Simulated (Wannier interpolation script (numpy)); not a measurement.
# Spin Hall conductivity of SrHg

SrHg, cubic, space group Pm3̄m (No. 221), with a = 3.955 Å. Bands with spin–orbit coupling from PBE in Quantum ESPRESSO were turned into Wannier functions on 4 × 4 × 4 k-points and interpolated to 80 × 80 × 80 for the sum, with Fermi occupations at 100 K. σ^z_xy is the flow along x of spin along z, driven by a field along y. Values are in (ħ/e) S/cm and double in the other common unit, ħ/2e. In this cubic crystal one number holds for every such set of perpendicular axes, up to the sign.

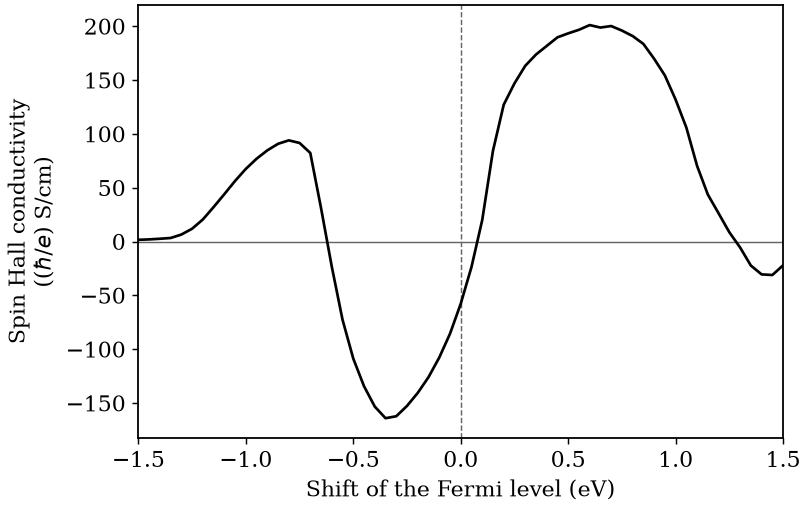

At the Fermi level the spin Hall conductivity is −58 (ħ/e) S/cm. It is sensitive to the filling: within 0.1 eV to either side it ranges from −108 to 20 (ħ/e) S/cm. The curve crosses zero at about −0.60, +0.10 and +1.30 eV. The curve lies farthest from zero at +0.60 eV, with 201 (ħ/e) S/cm. The unnamed code, with its own potentials, gives −54 (ħ/e) S/cm for the same cell. Small kinks in the curve can come from the finite mesh. Shifting the Fermi level leaves the bands as they are, which real doping does only roughly. Impurity scattering (skew scattering, side jump) isn't included.

Unless a measurement is named, the values are calculated.

Measured cost of this study's runs, whether or not they are used above (PBE, spin-orbit, SrHg, 2 atoms, cutoff 789.1 eV), on shared hosts:

| program | run | k-mesh | hardware | wall time |
| --- | --- | --- | --- | --- |
| Quantum ESPRESSO's pw.x | SCF | 5×5×5 | 2 MPI ranks of Arm Neoverse V2 | 23 s |
| Quantum ESPRESSO's pw.x | states at fixed density | 4×4×4 | 2 MPI ranks of Arm Neoverse V2 | 4.2 min |
| Wannier interpolation script | sums over meshes up to 80×80×80 | 4×4×4 | 2 threads of Arm Neoverse V2 | 51 s |

Each time is that of one step. Some steps read the files of earlier runs, which need not all be listed here.
